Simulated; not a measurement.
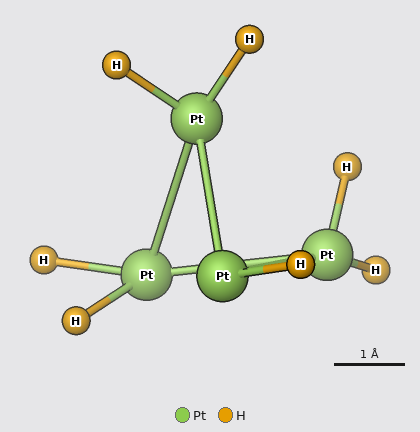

**Figure 1.** The input geometry (ball-and-stick view, seen at a tilt). Sticks mark near contacts.

## Single-point calculation of Pt4H7 (charge +1)

Pt4H7, charge +1, computed with RKS PBE0-d3bj/def2-mTZVP.

The geometry comes from this level: r2SCAN-D4/def2-SVP.

**Input**
```yaml
crystal:
  periodic: [false, false, false]
  atoms:
    - {symbol: Pt, position_ang: [-1.437914, 0.922402, -0.280375]}
    - {symbol: Pt, position_ang: [0.041231, -0.947785, 1.007043]}
    - {symbol: Pt, position_ang: [1.186085, 1.275726, -0.339745]}
    - {symbol: Pt, position_ang: [0.316230, -0.840608, -1.577628]}
    - {symbol: H, position_ang: [1.462994, 1.492903, 1.156034]}
    - {symbol: H, position_ang: [1.700473, -1.402401, -1.970787]}
    - {symbol: H, position_ang: [-0.702283, -2.240993, 1.385813]}
    - {symbol: H, position_ang: [-2.908826, 0.698146, 0.162535]}
    - {symbol: H, position_ang: [1.410104, 2.752969, 0.114555]}
    - {symbol: H, position_ang: [-2.244806, 0.095183, -1.282333]}
    - {symbol: H, position_ang: [1.176714, -1.805531, 1.624888]}
basis:
  gaussian: {orbitals: def2-mTZVP}
total_charge: 1
hamiltonian: {xc: {name: PBE0}, dispersion: d3bj}
scf: {lower_state_search: off}
```

Run on 4 threads of Arm Neoverse V1, 23 GiB of memory available, shared host.

Run as:
```bash
dft run in.yaml --threads 4 --pin off --events-out ev --progress --plain --max-ram 4787MiB
```

**What the program printed**
```
Functional definition: PBE0
  name "PBE0"
  cite "Adamo & Barone, J. Chem. Phys. 110, 6158 (1999) doi:10.1063/1.478522"
  cite "Perdew, Burke & Ernzerhof, Phys. Rev. Lett. 77, 3865 (1996) doi:10.1103/PhysRevLett.77.3865"
  parent pbe
  parameter a = 0.25
  parameter kappa = 0.804
  parameter beta = 0.06672455060314922
  exchange = (1 - a)*pbe_x(kappa = kappa, mu = beta*pi^2/3) + a*exact_x
  correlation = pbe_c(beta = beta)
these checks for a lower state are left out or cut short: stability, starts, cluster_reference, orbital_swaps, neighbouring_geometries, increment
1944 factors; their error is unknown
mean field evaluation 1: about -13084.2177 eV, gradient 7.2e1 eV
mean field evaluation 2: about -12988.1447 eV, gradient 2.2e2 eV
mean field evaluation 4: about -13094.5796 eV, gradient 1.2e1 eV
mean field evaluation 8: about -13094.9390 eV, gradient 8.4e-1 eV
mean field evaluation 16: about -13095.0534 eV, gradient 3.3e-3 eV
mean field -13095.05337038 eV, -481.2343352154 hartree, gradient 6.7e-6 eV, S^2 0.000000; 0 other end points of the search recorded, 0 dependent functions left out
reference -13095.05341711 eV, -481.2343369326 hartree; 39, 39 occupied and 126, 126 virtual orbitals, 1944 factors
Total energy: -13095.50822665 eV, -481.2510508750 hartree
Checks for a lower state left out: stability, starts, cluster_reference, orbital_swaps, neighbouring_geometries, increment
```

**Summary**

| quantity | value |
| --- | --- |
| outcome | converged |
| total energy | −13095.5082 eV |
| mean-field energy | −13095.0534 eV |
| dispersion energy | −0.4548 eV |
| wall time | 2.9 s (CPU time 11 s) |
| peak memory | 0.51 GiB |
